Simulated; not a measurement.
# How the valence spectrum of SnO₂ changes with photon energy

Cassiterite (SnO₂) (space group P4₂/mnm, No. 136), with a = 4.738 Å and c = 3.187 Å. Computed with LDA (a plane-wave cutoff of 420 eV and 6 × 6 × 8 k-points); the density of states was taken on 10 × 10 × 14 k-points. Each shell's density of states is weighted with its atomic cross section and broadened (Gaussian of 0.6 eV, Lorentzian of 0.2 eV growing by 0.08 eV per eV of depth).

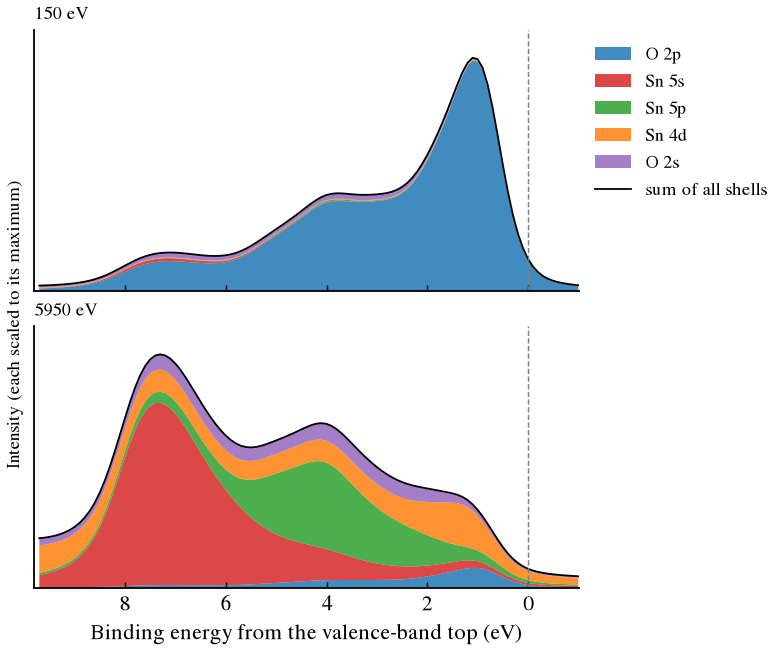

At 150 eV the plotted intensity is almost purely O 2p (93 %). At 5950 eV the plotted intensity is a mix of Sn 5s (43 %), Sn 5p (23 %) and Sn 4d (19 %). The share of Sn 5s grows the most on going to the higher photon energy. Between 150 and 5950 eV the cross section per electron falls by a factor of 310000 for O 2p and of 450 for Sn 5s. Another strong line lies outside the plot: Sn 4d at 19.9 eV (with 5950 eV photons). Measured levels of such inner shells lie deeper. Spin–orbit coupling, left out here, splits the Sn 4d line. With the lifetime broadening chosen here, its tail reaches into the plot and counts in the shares. Deeper filled states (mostly O 2s, near 16.9 eV) aren't shown.

Measured spectra hold satellites and a background too, and their peaks are shifted by self-energy effects.

Measured cost: 17 s on 2 threads of Intel Xeon Platinum 8259CL at 2.50GHz (Skylake/Cascade Lake), shared host (SCF, bands and DOS, LDA, SnO2, 6 atoms, k-mesh 6×6×8, cutoff 420 eV, dense mesh 10×10×14).
